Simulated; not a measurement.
# Nb: the cost of one run

Computed with an electronic-structure code (DFT PBE+D3(BJ), scalar-relativistic, plane waves, PAW, unless a step's input says otherwise).

3 further runs of the same task are left out: 2 that didn't finish, 1 set aside as unsound or not needed.

## Step 1: The structure to begin with

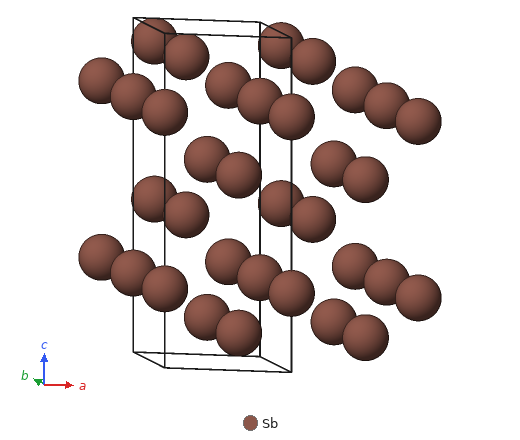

Start, viewed slightly off an axis; antimony brown. 2×2×1 cells are drawn. The cell drawn here is the conventional one.

As a file:

```cif
data_structure
_symmetry_space_group_name_H-M 'R-3m:H'
_symmetry_Int_Tables_number 166
_cell_length_a 4.3232
_cell_length_b 4.3232
_cell_length_c 11.0406
_cell_angle_alpha 90.000
_cell_angle_beta 90.000
_cell_angle_gamma 120.000
_cell_volume 178.70
loop_
_atom_site_label
_atom_site_type_symbol
_atom_site_symmetry_multiplicity
_atom_site_Wyckoff_symbol
_atom_site_fract_x
_atom_site_fract_y
_atom_site_fract_z
_atom_site_occupancy
Sb1 Sb 6 c 0.33333 0.66667 0.90286 1
```

It is the result of an earlier relaxation at this level (volume 29.78 Å³/atom; gap on the mesh: none (metal)).

(A quick probe on a coarse mesh, which set the mesh and smearing, is not shown.)

## Step 3: Rough relaxation on the coarse mesh (Nb, the other end member)

The input, input.yaml:

```yaml
crystal:
  lattice:
    - [2.4214199943, 1.3980074856, 4.1225417534]
    - [-2.4214199943, 1.3980074856, 4.1225417534]
    - [0.0, -2.7960149711, 4.1225417534]
  atoms:
    - { symbol: Nb, position: [0.2361958568, 0.2361958568, 0.2361958568] }
    - { symbol: Nb, position: [0.7638041432, 0.7638041432, 0.7638041432] }
basis:
  ecutwfc: 420
kpoints:
  mp_grid: { grid: [6, 6, 6] }
hamiltonian:
  xc: pbe
  dispersion: d3bj
scf:
  occupations: { method: gaussian, width: 0.1 }
output:
  forces: true
  stress: true
  eigenvalues: true
relax:
  adjacent_minimum: "off"
  f_tol: 0.05
  max_steps: 60
  cell: { stress_tol: 0.5 }
```

Started as:

```bash
> dft run input.yaml --threads 1 --pin off --max-ram 2560MiB --backend cpu --events-out ev --progress --plain --runs-dir out
```

**Question.** How long does this run take on 1 thread of Intel Xeon 6975P-C (Granite Rapids), shared host, and how much memory does it need?

About 18 s, with a peak of 0.4 GiB.
